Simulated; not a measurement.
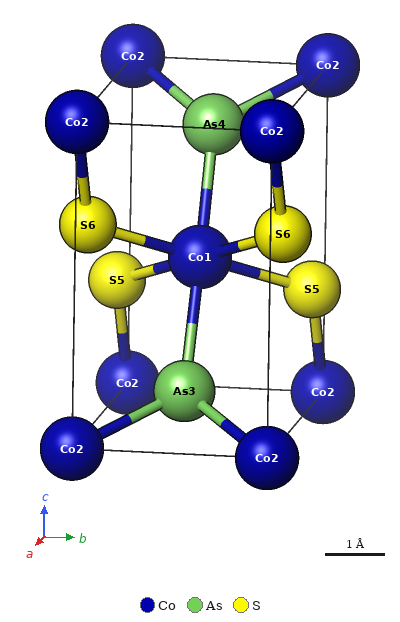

*The structure (ball-and-stick view of the cell of the calculation, seen slightly off an axis; atoms are numbered from 1 in the order of the input). An atom can appear more than once, as a periodic image.*

Near neighbours in the periodic cell (some may lie outside the picture): Co has 2 As at 2.35 Å and 4 S at 2.25 Å; Co has 4 As at 2.35 to 2.43 Å and 2 S at 2.22 Å; As has 1 As at 2.34 Å and 3 Co at 2.35 to 2.43 Å; S has 3 Co at 2.22 to 2.25 Å.

# CoAsS: single-point calculation

The run: single-point calculation of CoAsS (P1, 6 atoms in the cell). Method and program: DFT LDA, scalar-relativistic, plane waves, PAW, no spin polarisation.

The structure derives from a Materials Project entry. Figures and captions count atoms from 1; the log counts them from 0 in places.

### Input
```yaml
crystal:
  lattice:
    - [4.791621668, 0.0, 0.0]
    - [0.0, 3.38096, 0.0]
    - [-0.4377671616, 0.0, 5.6100109089]
  atoms:
    - { symbol: Co, position: [0.5, 0.5, 0.5] }
    - { symbol: Co, position: [0.0, 0.0, 0.0] }
    - { symbol: As, position: [0.6929972554, 0.4846217197, 0.1280829032] }
    - { symbol: As, position: [0.291222, 0.5, 0.863733] }
    - { symbol: S, position: [0.225533, 0.0, 0.359857] }
    - { symbol: S, position: [0.774467, 0.0, 0.640143] }
basis:
  ecutwfc: 420
  fft_grid_basis: typed
kpoints:
  mp_grid: { grid: [6, 8, 6] }
hamiltonian:
  xc: lda
  pseudopotentials: { kind: paw }
scf:
  occupations: { method: gaussian, width: 0.05 }
output:
  forces: true
  stress: true
  eigenvalues: true
  bader: true
  write_density: true
  volumetric_format: npy
```

Launch command:
```bash
dft run input.yaml --threads 2 --pin off --max-ram 4096MiB --backend cpu --events-out ev --progress --plain --runs-dir out
```

### Output
```
Engine: dft, aarch64-unknown-linux-gnu
Pseudopotentials: kind: paw
Pseudopotential: Co, paw, valence charge 17, recommended cutoff 420 eV (normal), Co.paw
Pseudopotential: As, paw, valence charge 15, recommended cutoff 420 eV (normal), As.paw
Pseudopotential: S, paw, valence charge 6, recommended cutoff 420 eV (normal), S.paw
Functional definition: SPW92
  exchange = slater_x
  correlation = pw_c
Crystal: 6 atoms, lattice volume = 90.884 Å³
Basis set: ecut = 420 eV, 1765 PW (Γ)
Bands: 46, of which v1, the nominal top of the filled ones, is band 38 counted from 1 (37 counted from 0)
Symmetry: 1 space group operations
Space group: P1 (ITA 1), of the structure as read, at distance tolerance 4.5e-5 Å
k-points: 148 of 288 (time reversal used)
Non-local potential: Co, projectors of the file, l = 0: 3, l = 1: 2, l = 2: 3, l = 3: 1
Non-local potential: As, projectors of the file, l = 0: 2, l = 1: 2, l = 2: 3, l = 3: 1
Non-local potential: S, projectors of the file, l = 0: 2, l = 1: 2, l = 2: 2
PAW form: soft (Blöchl's): semilocal exchange-correlation on the pseudo side does not see the compensation charge
PAW frozen core: Co, regenerated for the run's functional, and the local potential with it (the file was generated under x = pbe(κ = 0.804, μ = 0.2195149727645171), c = pbe(β = 0.06672455060314922))
PAW frozen core: As, regenerated for the run's functional, and the local potential with it (the file was generated under x = pbe(κ = 0.804, μ = 0.2195149727645171), c = pbe(β = 0.06672455060314922))
PAW frozen core: S, regenerated for the run's functional, and the local potential with it (the file was generated under x = pbe(κ = 0.804, μ = 0.2195149727645171), c = pbe(β = 0.06672455060314922))
PAW one-centre angular grid: Co, 590 points (default); XC on 64 Gauss nodes
PAW one-centre angular grid: As, 590 points (default); XC on 64 Gauss nodes
PAW one-centre angular grid: S, 110 points (default); XC on 64 Gauss nodes
Initial density: superposition of atomic densities (neutral atoms: chi_scale 0, normalization atom), corrected by the library's trained network
Initial wavefunctions: pseudopotential atomic-orbital guess
Functional: x = slater, c = lda
SCF iter   1: F=—  HF=-21414.715397 eV  |F-HF|=—  |Δ(HF+E_count)|=         —  Δρ=1.33e-2  dr2=9.94e-2  ethr=1.77e-3  ⟨swp⟩=6.7  Hψ=25991  notcnv=0  defer=9
preconditioner: auto → Kerker (q_TF=auto, 2.648 Å⁻¹)  [metal: Δε(μ)=0.003 eV  Ē_g=8.027 eV  σ=0.050 eV  W_gap=0.04  n_scr=32 (ndim 8)  ℏωp=24.6 eV  f_vac=0.005  D(μ)=3.56/eV (n_scr^D=32)]
SCF iter   2: F=—  HF=-21414.697156 eV  |F-HF|=—  |Δ(HF+E_count)|=   1.82e-2  Δρ=6.03e-3  dr2=3.41e-2  ethr=1.31e-4  ⟨swp⟩=2.0  Hψ=8668  notcnv=0  defer=122
SCF iter   3: F=—  HF=-21414.691585 eV  |F-HF|=—  |Δ(HF+E_count)|=   5.57e-3  Δρ=1.33e-3  dr2=3.35e-3  ethr=4.49e-5  ⟨swp⟩=1.0  Hψ=6459  notcnv=0  defer=122
SCF iter   4: F=—  HF=-21414.691154 eV  |F-HF|=—  |Δ(HF+E_count)|=   4.31e-4  Δρ=3.53e-4  dr2=2.60e-4  ethr=4.41e-6  ⟨swp⟩=2.6  Hψ=10805  notcnv=0  defer=122
SCF iter   5: F=—  HF=-21414.691080 eV  |F-HF|=—  |Δ(HF+E_count)|=   7.37e-5  Δρ=1.64e-4  dr2=4.56e-5  ethr=3.42e-7  ⟨swp⟩=2.0  Hψ=9579  notcnv=0  defer=122
SCF iter   6: F=—  HF=-21414.691041 eV  |F-HF|=—  |Δ(HF+E_count)|=   3.96e-5  Δρ=6.79e-5  dr2=8.28e-6  ethr=6.00e-8  ⟨swp⟩=2.5  Hψ=10518  notcnv=0  defer=122
SCF iter   7: F=—  HF=-21414.691040 eV  |F-HF|=—  |Δ(HF+E_count)|=   9.83e-7  Δρ=2.73e-5  dr2=1.38e-6  ethr=1.09e-8  ⟨swp⟩=1.6  Hψ=6908  notcnv=0  defer=122
SCF iter   8: F=-21414.691040 eV  HF=-21414.691040 eV  |F-HF|=4.93e-8  |Δ(HF+E_count)|=   1.95e-7  Δρ=1.13e-5  dr2=8.78e-8  ethr=1.32e-10  ⟨swp⟩=8.5  Hψ=31736  notcnv=0
SCF 1 converged in 8 iterations: F = -21414.691040 eV  dr2 = 8.78e-8
  greatest PAW one-centre occupation: 1.001 electrons in one spin orbital (limit 2), on the Co atom at site 1 (counted from 0), in its partial waves of l = 1
```

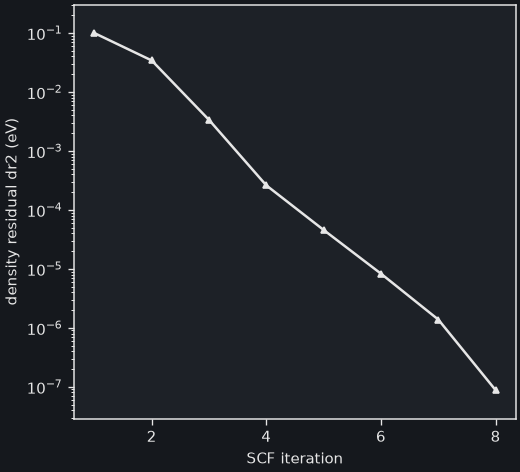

*Convergence of the self-consistent field: density residual dr2 against the SCF iteration.*

The residual falls at every step.

```
SCF converged after 8 iterations
Free energy (F): -21414.691040 eV
Harris-Foulkes:  -21414.691040 eV  (|F-HF|=4.93e-8)
Internal energy: -21414.686316 eV  (E = F + TS)
E sigma→0 (E₀):  -21414.688678 eV
Entropy (-TS):   -0.004724 eV (-0.787 meV/atom)
Fermi energy:    12.519102 eV
--- Per-component energies (eV) ---
  E_band       = -1043.480352
  E_kinetic    = 1334.844031
  E_local      = -11199.109473  (includes V_loc(G=0)·N_el)
  E_nonlocal   = -351.648377
  E_hartree    = 5228.623549
  E_xc         = -668.281736
  E_vxc        = -747.376633  (∫ρ·V_xc dr)
  E_paw        = -7550.792137  (= ΣΔE_a)
  E_vpaw       = -537.443065  (= ΣTr[D̂ρ^β])
  E_aug_tail   = 0.000090  (compensation charges beyond the density's cutoff)
  E_ewald      = -8213.615618
  E_core_change = 5.293356  (= ΣΔE_core)
  E_smearing   = -0.004724  (= −TS)
  E_closure    = 0.000000  (closes the sum)
  Σ components = -21414.691040   (vs F -21414.691040, Δ=0.00e0)
--- Forces (eV/Å), atoms counted from 1 ---
  atom   1  Co    -0.05625879    -0.04628511    -0.05914669
  atom   2  Co    -0.17728187    -0.14617685    -0.04713167
  atom   3  As     1.01390659     0.26422584     0.65561803
  atom   4  As    -0.70073293    -0.00405698    -0.42018125
  atom   5  S     -0.08404608    -0.04900797    -0.07193947
  atom   6  S      0.00442094    -0.01869329    -0.05721946
  max |Σ_I F_I| component: 7.85e-6 eV/Å
--- Stress (GPa, compression-positive) ---
       -7.893295      -0.323443       1.278587
       -0.323443      -9.514887       0.054777
        1.278590       0.054778      -8.287169
  P = ⅓ Tr σ = -8.5651 GPa (-85.651 kbar)
--- Band table (eV; the first three rows and the last of 148) ---
  k-point 0: bands = ["-81.9987", "-81.8029", "-45.7351", "-45.7239", "-45.6626", "-45.6527", "-45.5444", "-45.3373", "-23.5583", "-23.4887", "-23.4655", "-23.4377", "-23.4354", "-23.4280", "-23.4251", "-23.4230", "-23.4042", "-23.3748", "-3.0235", "-0.3549", "0.0657", "2.6148", "5.3027", "6.5551", "7.9587", "8.0910", "8.2084", "9.4178", "9.4607", "9.5648", "9.7513", "10.3762", "10.6614", "10.7424", "10.8713", "11.0430", "11.4150", "12.8296", "13.1094", "13.8097", "14.5410", "15.7918", "16.7585", "16.8850", "17.5683", "18.2364"]
  k-point 1: bands = ["-81.9987", "-81.8029", "-45.7351", "-45.7239", "-45.6626", "-45.6527", "-45.5444", "-45.3373", "-23.5582", "-23.4887", "-23.4656", "-23.4375", "-23.4353", "-23.4280", "-23.4251", "-23.4231", "-23.4042", "-23.3750", "-2.9250", "-0.7576", "0.2738", "2.6806", "5.4328", "6.7088", "7.8920", "8.1268", "8.2142", "8.6290", "9.4088", "9.7963", "10.2950", "10.4867", "10.5955", "10.6856", "10.9960", "11.0146", "11.4354", "12.8820", "12.9761", "13.6370", "14.5504", "15.1817", "16.6574", "16.7581", "17.7115", "18.9868"]
  k-point 2: bands = ["-81.9987", "-81.8029", "-45.7351", "-45.7239", "-45.6626", "-45.6527", "-45.5444", "-45.3373", "-23.5581", "-23.4887", "-23.4658", "-23.4370", "-23.4352", "-23.4281", "-23.4251", "-23.4231", "-23.4041", "-23.3754", "-2.6508", "-1.3701", "0.4374", "2.7925", "5.7584", "7.0349", "7.2851", "8.2248", "8.2483", "8.6441", "9.3350", "9.8851", "10.2767", "10.4526", "10.5915", "10.7479", "10.9673", "11.3277", "11.4366", "12.6235", "12.8993", "13.4375", "14.5828", "14.6244", "16.3560", "16.7197", "18.0615", "19.3274"]
  k-point 147: bands = ["-81.9985", "-81.8026", "-45.7405", "-45.7243", "-45.6622", "-45.6521", "-45.5439", "-45.3429", "-23.5553", "-23.4916", "-23.4664", "-23.4389", "-23.4309", "-23.4280", "-23.4246", "-23.4193", "-23.4005", "-23.3747", "-0.8227", "-0.7091", "0.4334", "2.6917", "5.6400", "5.8175", "5.9124", "6.1949", "8.7305", "8.9065", "8.9932", "9.6798", "10.0255", "10.2797", "10.5941", "10.8622", "11.0854", "11.3809", "11.4675", "11.6574", "12.3312", "13.7883", "14.0691", "14.1749", "15.3224", "16.2145", "18.3251", "19.1220"]
--- Bader charges: 6 sites ---
  site symbol  charge [e]  shift [e]
     0     Co      0.3837     0.0089
     1     Co      0.1862     0.0083
     2     As      0.0801     0.0039
     3     As      0.0939     0.0041
     4      S     -0.3707     0.0046
     5      S     -0.3731     0.0046
  estimated error of the sums over rays = 5.5e-4 e
```

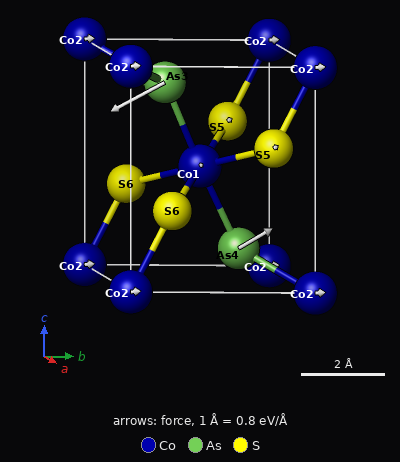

*Forces on the atoms as white arrows (ball-and-stick view of the cell of the calculation, set on other vectors, seen slightly off an axis; atoms are numbered from 1 in the order of the input); the smallest are left out.*

The largest act on As3 (1.24 eV/Å); As4 (0.82 eV/Å). The geometry is not a stationary point of this energy.

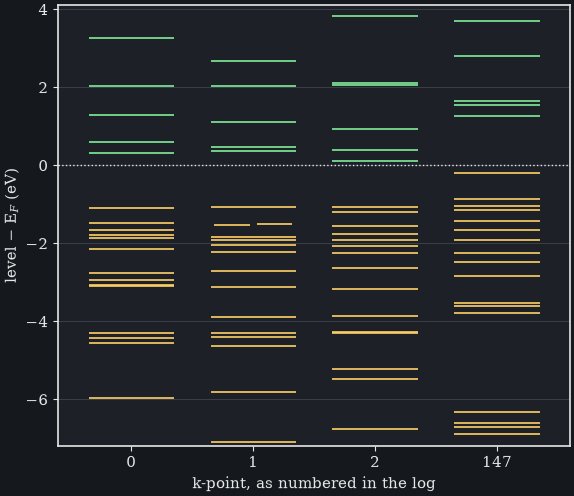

*Kohn–Sham levels near the Fermi level (dotted) at the few k-points that the log prints; levels within 0.02 eV of each other stand side by side.*

The system is metallic on the full mesh.

### Results in brief

| quantity | value |
| --- | --- |
| outcome | converged |
| space group (tolerance 0.01 Å) | P1 (1) |
| electrons treated | 76 |
| free energy | −21414.6910 eV |
| Fermi energy | 12.519 eV |
| gap on the k-point mesh | none (metallic) |
| pressure | −8.57 GPa |
| largest force (length of the vector) | 1.236 eV/Å |
| hardware | 2 threads of Arm Neoverse N1, 98 GiB of memory available, shared host |
| wall time | 1.7 min (CPU time 3.3 min) |
| peak memory | 0.65 GiB |

The run has no spin polarisation, so a magnetic state may lie lower. The cell is under a tension of 8.6 GPa at this level, so it is not at its equilibrium volume.
